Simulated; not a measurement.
Molecular dynamics, with input and output: CH4FSSi

- system: CH4FSSi, multiplicity 2
- method: UKS revPBE-d4/def2-SVP

The geometry comes from this level: PBE0-D4/def2-TZVP. Figures and captions count atoms from 1; the log counts them from 0 in places.

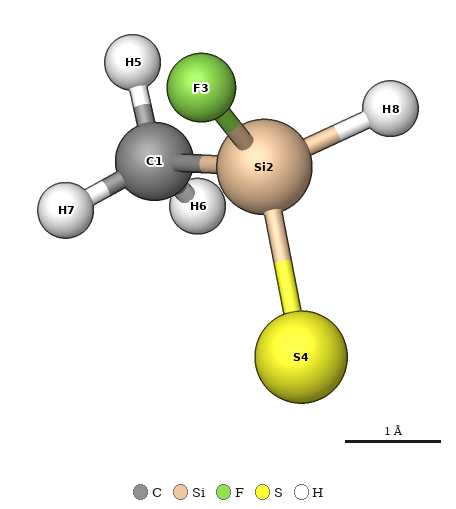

The input geometry (ball-and-stick view, seen at an oblique angle; atoms are numbered from 1 in the order of the input). Bond lengths as drawn: C–H 1.09 Å, C–Si 1.86 Å, F–Si 1.60 Å, H–Si 1.48 Å and S–Si 2.11 Å.

## Input
```yaml
crystal:
  periodic: [false, false, false]
  atoms:
    - {symbol: C, position_ang: [-0.292596, 0.953989, 0.119725]}
    - {symbol: Si, position_ang: [0.367940, -0.765554, -0.104277]}
    - {symbol: F, position_ang: [1.031314, -1.222946, 1.278383]}
    - {symbol: S, position_ang: [-1.176588, -2.062843, -0.719692]}
    - {symbol: H, position_ang: [0.506102, 1.604257, 0.485536]}
    - {symbol: H, position_ang: [-0.666220, 1.348939, -0.826484]}
    - {symbol: H, position_ang: [-1.105631, 0.965766, 0.848495]}
    - {symbol: H, position_ang: [1.427878, -0.878708, -1.137486]}
basis:
  gaussian: {orbitals: def2-SVP}
magnetization: {spin_polarized: true, initial_magnetization: 1}
hamiltonian: {xc: {name: revPBE}, dispersion: d4}
md: {timestep: 0.5 fs, n_steps: 30, ensemble: nvt_nose_hoover, temperature: 500, initial_velocities: maxwell_boltzmann, seed: 8}
```

Launched with:
```bash
dft run in.yaml --threads 4 --pin off --events-out ev --progress --plain --max-ram 10444MiB
```

## What the program printed
```
Functional definition: revPBE
  name "revPBE"
  cite "Zhang & Yang, Phys. Rev. Lett. 80, 890 (1998) doi:10.1103/PhysRevLett.80.890"
  cite "Perdew, Burke & Ernzerhof, Phys. Rev. Lett. 77, 3865 (1996) doi:10.1103/PhysRevLett.77.3865"
  parameter kappa = 1.245
  parameter beta = 0.06672455060314922
  exchange = pbe_x(kappa = kappa, mu = beta*pi^2/3)
  correlation = pbe_c(beta = beta)
939 factors; their error is unknown
mean field evaluation 1: about -22512.5930 eV, gradient 4.0e1 eV
mean field evaluation 2: about -22490.8386 eV, gradient 7.0e1 eV
mean field evaluation 4: about -22519.6992 eV, gradient 4.6e0 eV
mean field evaluation 8: about -22519.8315 eV, gradient 1.0e-1 eV
mean field evaluation 16: about -22519.7680 eV, gradient 1.9e-3 eV
mean field evaluation 32: about -22519.5853 eV, gradient 2.8e0 eV
mean field -22519.76799682 eV, -827.5862094360 hartree, gradient 1.2e-5 eV, S^2 0.752556; 3 other end points of the search recorded, 0 dependent functions left out
the calculation of the forces begins
reference -22519.76803378 eV, -827.5862107945 hartree; 25, 24 occupied and 59, 60 virtual orbitals, 939 factors
md step     0: t =     0.00 fs  T =   500.0 K  F+E_penalty+E_count = -22520.25690494 eV  E_kin = 0.387780 eV  conserved = -22519.86912495 eV  (78 SCF iters)
these checks for a lower state are left out or cut short: starts, cluster_reference, orbital_swaps, neighbouring_geometries, increment
939 factors; their error is unknown
mean field -22519.74808955 eV, -827.5854778575 hartree, gradient 6.5e-6 eV, S^2 0.752555; 0 other end points of the search recorded, 0 dependent functions left out
the calculation of the forces begins
reference -22519.74812645 eV, -827.5854792136 hartree; 25, 24 occupied and 59, 60 virtual orbitals, 939 factors
md step     1: t =     0.50 fs  T =   475.7 K  F+E_penalty+E_count = -22520.23757881 eV  E_kin = 0.368897 eV  conserved = -22519.86868143 eV  (39 SCF iters, 3 dispersion substeps)
[... from here on the SCF iterations and repeated set-up lines of each step are left out, up to the last step ...]
md step     2: t =     1.00 fs  T =   444.9 K  F+E_penalty+E_count = -22520.21312119 eV  E_kin = 0.345022 eV  conserved = -22519.86809996 eV  (39 SCF iters, 3 dispersion substeps)
md step     3: t =     1.50 fs  T =   419.1 K  F+E_penalty+E_count = -22520.19261258 eV  E_kin = 0.325000 eV  conserved = -22519.86761630 eV  (40 SCF iters, 3 dispersion substeps)
md step     4: t =     2.00 fs  T =   407.5 K  F+E_penalty+E_count = -22520.18351965 eV  E_kin = 0.316071 eV  conserved = -22519.86745783 eV  (40 SCF iters, 3 dispersion substeps)
md step     5: t =     2.50 fs  T =   413.4 K  F+E_penalty+E_count = -22520.18828933 eV  E_kin = 0.320603 eV  conserved = -22519.86770341 eV  (41 SCF iters, 3 dispersion substeps)
md step     6: t =     3.00 fs  T =   431.9 K  F+E_penalty+E_count = -22520.20318048 eV  E_kin = 0.334982 eV  conserved = -22519.86822643 eV  (41 SCF iters, 3 dispersion substeps)
md step     7: t =     3.50 fs  T =   453.1 K  F+E_penalty+E_count = -22520.22014154 eV  E_kin = 0.351407 eV  conserved = -22519.86877656 eV  (41 SCF iters, 3 dispersion substeps)
md step     8: t =     4.00 fs  T =   466.1 K  F+E_penalty+E_count = -22520.23056703 eV  E_kin = 0.361498 eV  conserved = -22519.86912742 eV  (41 SCF iters, 3 dispersion substeps)
md step     9: t =     4.50 fs  T =   463.8 K  F+E_penalty+E_count = -22520.22877160 eV  E_kin = 0.359669 eV  conserved = -22519.86917890 eV  (41 SCF iters, 3 dispersion substeps)
md step    10: t =     5.00 fs  T =   444.5 K  F+E_penalty+E_count = -22520.21363960 eV  E_kin = 0.344773 eV  conserved = -22519.86896099 eV  (41 SCF iters, 3 dispersion substeps)
md step    11: t =     5.50 fs  T =   412.4 K  F+E_penalty+E_count = -22520.18828270 eV  E_kin = 0.319815 eV  conserved = -22519.86858147 eV  (41 SCF iters, 3 dispersion substeps)
md step    12: t =     6.00 fs  T =   374.5 K  F+E_penalty+E_count = -22520.15845621 eV  E_kin = 0.290429 eV  conserved = -22519.86816119 eV  (40 SCF iters, 3 dispersion substeps)
md step    13: t =     6.50 fs  T =   339.1 K  F+E_penalty+E_count = -22520.13066475 eV  E_kin = 0.263019 eV  conserved = -22519.86780170 eV  (41 SCF iters, 3 dispersion substeps)
md step    14: t =     7.00 fs  T =   313.5 K  F+E_penalty+E_count = -22520.11054275 eV  E_kin = 0.243154 eV  conserved = -22519.86756953 eV  (40 SCF iters, 3 dispersion substeps)
md step    15: t =     7.50 fs  T =   302.3 K  F+E_penalty+E_count = -22520.10175312 eV  E_kin = 0.234461 eV  conserved = -22519.86749972 eV  (44 SCF iters, 3 dispersion substeps)
md step    16: t =     8.00 fs  T =   306.9 K  F+E_penalty+E_count = -22520.10539508 eV  E_kin = 0.238033 eV  conserved = -22519.86760121 eV  (43 SCF iters, 3 dispersion substeps)
md step    17: t =     8.50 fs  T =   325.3 K  F+E_penalty+E_count = -22520.11984989 eV  E_kin = 0.252268 eV  conserved = -22519.86785949 eV  (44 SCF iters, 3 dispersion substeps)
md step    18: t =     9.00 fs  T =   352.1 K  F+E_penalty+E_count = -22520.14102538 eV  E_kin = 0.273113 eV  conserved = -22519.86823462 eV  (44 SCF iters, 3 dispersion substeps)
md step    19: t =     9.50 fs  T =   380.0 K  F+E_penalty+E_count = -22520.16302721 eV  E_kin = 0.294746 eV  conserved = -22519.86865634 eV  (44 SCF iters, 3 dispersion substeps)
md step    20: t =    10.00 fs  T =   400.6 K  F+E_penalty+E_count = -22520.17931627 eV  E_kin = 0.310728 eV  conserved = -22519.86902327 eV  (44 SCF iters, 3 dispersion substeps)
md step    21: t =    10.50 fs  T =   407.0 K  F+E_penalty+E_count = -22520.18433422 eV  E_kin = 0.315618 eV  conserved = -22519.86921595 eV  (43 SCF iters, 3 dispersion substeps)
md step    22: t =    11.00 fs  T =   395.6 K  F+E_penalty+E_count = -22520.17535317 eV  E_kin = 0.306786 eV  conserved = -22519.86913492 eV  (43 SCF iters, 3 dispersion substeps)
md step    23: t =    11.50 fs  T =   368.5 K  F+E_penalty+E_count = -22520.15394203 eV  E_kin = 0.285817 eV  conserved = -22519.86875968 eV  (43 SCF iters, 3 dispersion substeps)
md step    24: t =    12.00 fs  T =   333.5 K  F+E_penalty+E_count = -22520.12615954 eV  E_kin = 0.258660 eV  conserved = -22519.86819998 eV  (42 SCF iters, 3 dispersion substeps)
md step    25: t =    12.50 fs  T =   301.5 K  F+E_penalty+E_count = -22520.10076977 eV  E_kin = 0.233850 eV  conserved = -22519.86768418 eV  (40 SCF iters, 3 dispersion substeps)
md step    26: t =    13.00 fs  T =   282.5 K  F+E_penalty+E_count = -22520.08573583 eV  E_kin = 0.219109 eV  conserved = -22519.86745370 eV  (41 SCF iters, 3 dispersion substeps)
md step    27: t =    13.50 fs  T =   280.9 K  F+E_penalty+E_count = -22520.08458905 eV  E_kin = 0.217863 eV  conserved = -22519.86761870 eV  (41 SCF iters, 3 dispersion substeps)
md step    28: t =    14.00 fs  T =   293.6 K  F+E_penalty+E_count = -22520.09479929 eV  E_kin = 0.227681 eV  conserved = -22519.86808283 eV  (41 SCF iters, 3 dispersion substeps)
md step    29: t =    14.50 fs  T =   311.6 K  F+E_penalty+E_count = -22520.10919363 eV  E_kin = 0.241627 eV  conserved = -22519.86861198 eV  (40 SCF iters, 3 dispersion substeps)
these checks for a lower state are left out or cut short: starts, cluster_reference, orbital_swaps, neighbouring_geometries, increment
939 factors; their error is unknown
mean field -22519.62713197 eV, -827.5810327483 hartree, gradient 1.2e-5 eV, S^2 0.752606; 0 other end points of the search recorded, 0 dependent functions left out
the calculation of the forces begins
reference -22519.62716817 eV, -827.5810340788 hartree; 25, 24 occupied and 59, 60 virtual orbitals, 939 factors
939 factors; their error is unknown
mean field evaluation 352: about -22519.6271 eV, gradient 3.8e-4 eV
mean field -22519.62713197 eV, -827.5810327483 hartree, gradient 1.2e-5 eV, S^2 0.752606; 5 other end points of the search recorded, 0 dependent functions left out
the calculation of the forces begins
reference -22519.62716817 eV, -827.5810340788 hartree; 25, 24 occupied and 59, 60 virtual orbitals, 939 factors
md step    30: t =    15.00 fs  T =   324.4 K  F+E_penalty+E_count = -22520.11946309 eV  E_kin = 0.251619 eV  conserved = -22519.86897777 eV  (89 SCF iters, 3 dispersion substeps)
```

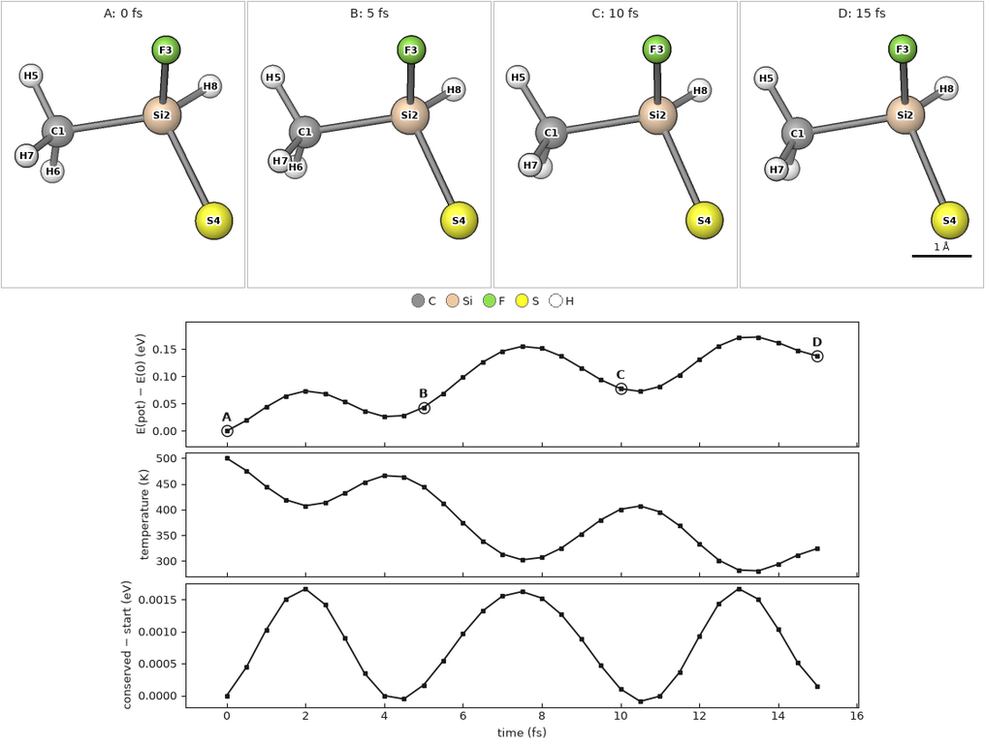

Frames of the molecular dynamics (ball-and-stick, seen at a tilt) above the curves, on which the letters mark them. The trajectory kept here has 31 frames over 15 fs. The temperature starts at 500 K, ranges from 281 to 500 K and averages 335 K over the second half. The potential energy ends 0.137 eV above its first value. The conserved quantity stays within 0.0018 eV. After an unweighted best fit of the last frame on the first, the root-mean-square displacement is 0.16 Å.

```
Total energy: -22520.11949930 eV, -827.5991269140 hartree
Atom 0 at    -0.338449     0.919437     0.132404 Å, force    -0.504808    -1.004162     0.211935 eV/Å
Atom 1 at     0.422221    -0.794733    -0.196840 Å, force     0.036270     0.443059     1.967501 eV/Å
Atom 2 at     1.013504    -1.213173     1.349670 Å, force    -0.036413     0.244833    -1.516756 eV/Å
Atom 3 at    -1.186195    -2.025129    -0.687678 Å, force    -0.419175    -0.418282    -0.330443 eV/Å
Atom 4 at     0.317865     1.481050     0.801850 Å, force     0.449539     0.477361    -0.033413 eV/Å
Atom 5 at    -0.648552     1.407789    -0.790510 Å, force     0.190944     0.537672    -0.462460 eV/Å
Atom 6 at    -1.269373     0.751880     0.703050 Å, force    -0.152723    -0.080302     0.158390 eV/Å
Atom 7 at     1.437404    -0.759478    -1.278202 Å, force     0.436366    -0.200179     0.005247 eV/Å
Dipole moment:     0.021602     0.334054    -0.223026 e Å
```

## Trajectory as extended XYZ (Å, eV, eV/Å), 12 of the 31 frames kept, from step=0 to step=30
```
8
Properties=species:S:1:pos:R:3:forces:R:3 step=0 time_fs=0.0 energy=-22520.25690 temperature=500.0
C    -0.2926    0.9540    0.1197    0.0111  -0.0417  -0.0645
Si    0.3679   -0.7656   -0.1043   -0.5155   0.1075  -1.0438
F     1.0313   -1.2229    1.2784    0.7150  -0.4434   1.4606
S    -1.1766   -2.0628   -0.7197   -0.2835  -0.1841  -0.1343
H     0.5061    1.6043    0.4855    0.4112   0.3327   0.1919
H    -0.6662    1.3489   -0.8265   -0.1988   0.2122  -0.4799
H    -1.1056    0.9658    0.8485   -0.4099  -0.0045   0.3688
H     1.4279   -0.8787   -1.1375    0.2705   0.0213  -0.2988
8
Properties=species:S:1:pos:R:3:forces:R:3 step=3 time_fs=1.5 energy=-22520.19261 temperature=419.1
C    -0.2964    0.9483    0.1203   -0.0430  -0.9482   0.4881
Si    0.3728   -0.7698   -0.1130   -0.4457   0.2481  -0.7639
F     1.0276   -1.2212    1.2846    0.6463  -0.3786   1.1532
S    -1.1762   -2.0579   -0.7158   -0.3373  -0.2508  -0.1652
H     0.4660    1.6027    0.4858    1.0847   0.7485   0.6955
H    -0.6283    1.3686   -0.7943   -0.7436   0.5428  -1.5580
H    -1.1160    0.9152    0.8339   -0.5444   0.0937   0.4471
H     1.4114   -0.8500   -1.1636    0.3830  -0.0555  -0.2968
8
Properties=species:S:1:pos:R:3:forces:R:3 step=5 time_fs=2.5 energy=-22520.18829 temperature=413.4
C    -0.2990    0.9436    0.1211   -0.1352  -0.9145   0.5741
Si    0.3758   -0.7726   -0.1191   -0.3050   0.3121  -0.6112
F     1.0255   -1.2202    1.2896    0.5850  -0.3260   0.9110
S    -1.1761   -2.0547   -0.7132   -0.3705  -0.2951  -0.1862
H     0.4512    1.6100    0.4936    1.0636   0.6621   0.8018
H    -0.6111    1.3877   -0.7898   -0.8148   0.4821  -1.5604
H    -1.1293    0.8824    0.8294   -0.4011   0.1776   0.2921
H     1.4049   -0.8314   -1.1845    0.3780  -0.0983  -0.2212
8
Properties=species:S:1:pos:R:3:forces:R:3 step=8 time_fs=4.0 energy=-22520.23057 temperature=466.1
C    -0.3031    0.9355    0.1231   -0.2018   0.1472   0.1822
Si    0.3801   -0.7765   -0.1287    0.0061   0.3677  -0.4314
F     1.0229   -1.2191    1.2978    0.4804  -0.2405   0.5179
S    -1.1762   -2.0501   -0.7095   -0.4158  -0.3593  -0.2181
H     0.4467    1.6313    0.5191    0.3896  -0.0004   0.5600
H    -0.5993    1.4237   -0.8088   -0.5332  -0.0937  -0.5141
H    -1.1556    0.8369    0.8271    0.0010   0.3318  -0.0796
H     1.4016   -0.8053   -1.2195    0.2736  -0.1528  -0.0169
8
Properties=species:S:1:pos:R:3:forces:R:3 step=11 time_fs=5.5 energy=-22520.18828 temperature=412.4
C    -0.3075    0.9277    0.1254   -0.1709   1.3631  -0.2525
Si    0.3845   -0.7801   -0.1386    0.3442   0.4018  -0.2645
F     1.0208   -1.2182    1.3066    0.3707  -0.1519   0.1167
S    -1.1765   -2.0457   -0.7059   -0.4541  -0.4161  -0.2492
H     0.4504    1.6526    0.5564   -0.3848  -0.7362   0.1368
H    -0.5988    1.4576   -0.8387   -0.1815  -0.7307   0.6604
H    -1.1819    0.7984    0.8233    0.3561   0.4698  -0.3748
H     1.4042   -0.7826   -1.2547    0.1202  -0.1998   0.2271
8
Properties=species:S:1:pos:R:3:forces:R:3 step=14 time_fs=7.0 energy=-22520.11054 temperature=313.5
C    -0.3122    0.9222    0.1273   -0.1023   1.9179  -0.4364
Si    0.3891   -0.7835   -0.1487    0.6118   0.4409  -0.0532
F     1.0192   -1.2176    1.3156    0.2657  -0.0646  -0.2672
S    -1.1772   -2.0416   -0.7025   -0.4828  -0.4603  -0.2773
H     0.4465    1.6586    0.5968   -0.7788  -1.1004  -0.1756
H    -0.6026    1.4763   -0.8554    0.0203  -1.0270   1.2301
H    -1.2009    0.7699    0.8117    0.4754   0.5324  -0.4517
H     1.4093   -0.7641   -1.2852   -0.0093  -0.2391   0.4313
8
Properties=species:S:1:pos:R:3:forces:R:3 step=16 time_fs=8.0 energy=-22520.10539 temperature=306.9
C    -0.3155    0.9204    0.1281   -0.0416   1.8444  -0.4427
Si    0.3925   -0.7855   -0.1554    0.7215   0.4736   0.1290
F     1.0183   -1.2172    1.3214    0.2020  -0.0092  -0.5045
S    -1.1778   -2.0390   -0.7003   -0.4956  -0.4810  -0.2935
H     0.4351    1.6500    0.6221   -0.7838  -1.0873  -0.2626
H    -0.6051    1.4769   -0.8526    0.0627  -0.9959   1.2258
H    -1.2081    0.7572    0.7987    0.3947   0.5145  -0.3710
H     1.4129   -0.7546   -1.3006   -0.0599  -0.2591   0.5195
8
Properties=species:S:1:pos:R:3:forces:R:3 step=19 time_fs=9.5 energy=-22520.16303 temperature=380.0
C    -0.3205    0.9203    0.1288    0.0519   1.0813  -0.2722
Si    0.3979   -0.7882   -0.1655    0.7670   0.5239   0.4678
F     1.0171   -1.2166    1.3296    0.1196   0.0677  -0.8232
S    -1.1790   -2.0354   -0.6972   -0.5041  -0.4975  -0.3129
H     0.4047    1.6182    0.6555   -0.4205  -0.6978  -0.1662
H    -0.6079    1.4608   -0.8276   -0.0109  -0.5943   0.6383
H    -1.2124    0.7471    0.7730    0.0653   0.3934  -0.0953
H     1.4171   -0.7450   -1.3143   -0.0683  -0.2767   0.5636
8
Properties=species:S:1:pos:R:3:forces:R:3 step=22 time_fs=11.0 energy=-22520.17535 temperature=395.6
C    -0.3253    0.9221    0.1289    0.0769  -0.3199   0.1678
Si    0.4040   -0.7906   -0.1752    0.6745   0.5558   0.8718
F     1.0161   -1.2159    1.3369    0.0546   0.1353  -1.0902
S    -1.1805   -2.0322   -0.6943   -0.4990  -0.4955  -0.3256
H     0.3658    1.5720    0.6858    0.2808   0.0250   0.1993
H    -0.6112    1.4324   -0.7898   -0.2333   0.1809  -0.5597
H    -1.2155    0.7454    0.7454   -0.3603   0.1951   0.2365
H     1.4199   -0.7414   -1.3160    0.0059  -0.2766   0.5000
8
Properties=species:S:1:pos:R:3:forces:R:3 step=25 time_fs=12.5 energy=-22520.10077 temperature=301.5
C    -0.3301    0.9234    0.1294   -0.0456  -1.5766   0.6030
Si    0.4106   -0.7925   -0.1842    0.4714   0.5476   1.3105
F     1.0151   -1.2151    1.3430    0.0071   0.1903  -1.3004
S    -1.1824   -2.0293   -0.6916   -0.4806  -0.4769  -0.3315
H     0.3327    1.5263    0.7205    0.8897   0.6701   0.5603
H    -0.6194    1.4079   -0.7639   -0.3982   0.8934  -1.6027
H    -1.2261    0.7479    0.7227   -0.5946   0.0105   0.4173
H     1.4230   -0.7437   -1.3071    0.1509  -0.2585   0.3435
8
Properties=species:S:1:pos:R:3:forces:R:3 step=27 time_fs=13.5 energy=-22520.08459 temperature=280.9
C    -0.3333    0.9228    0.1303   -0.2141  -1.7494   0.5938
Si    0.4152   -0.7935   -0.1897    0.2988   0.5163   1.5980
F     1.0145   -1.2144    1.3462   -0.0152   0.2180  -1.4072
S    -1.1838   -2.0275   -0.6900   -0.4608  -0.4570  -0.3324
H     0.3205    1.5028    0.7497    0.9412   0.7871   0.5293
H    -0.6294    1.4012   -0.7642   -0.2877   0.9836  -1.5742
H    -1.2399    0.7499    0.7123   -0.5326  -0.0603   0.3859
H     1.4267   -0.7483   -1.2969    0.2704  -0.2382   0.2067
8
Properties=species:S:1:pos:R:3:forces:R:3 step=30 time_fs=15.0 energy=-22520.11946 temperature=324.4
C    -0.3384    0.9194    0.1324   -0.5048  -1.0042   0.2119
Si    0.4222   -0.7947   -0.1968    0.0363   0.4431   1.9675
F     1.0135   -1.2132    1.3497   -0.0364   0.2448  -1.5168
S    -1.1862   -2.0251   -0.6877   -0.4192  -0.4183  -0.3304
H     0.3179    1.4810    0.8018    0.4495   0.4774  -0.0334
H    -0.6486    1.4078   -0.7905    0.1909   0.5377  -0.4625
H    -1.2694    0.7519    0.7030   -0.1527  -0.0803   0.1584
H     1.4374   -0.7595   -1.2782    0.4364  -0.2002   0.0052
```

## Key numbers

```tsv
quantity	value
outcome	finished
mean temperature over the second half	335 K
trajectory	30 steps, 15 fs
ensemble	nvt_nose_hoover
temperature in the input	500 K
time step	0.5 fs
potential energy (last step)	−22520.1195 eV
mean-field energy (last step)	−22519.6272 eV
dispersion energy (last step)	−0.4923 eV
⟨S²⟩ (last step)	0.753
SCF solution under orbital rotations (last step)	stable
largest force (length of the vector) (last step)	2.017 eV/Å
dipole moment (last step)	1.93 D
hardware	4 threads of Arm Neoverse V2, 23 GiB of memory available, shared host
wall time	40 s (CPU time 2.5 min)
peak memory	0.18 GiB
```

So short a trajectory is not equilibrated. The temperature stays far from the 500 K of the thermostat over the second half: the run isn't equilibrated.
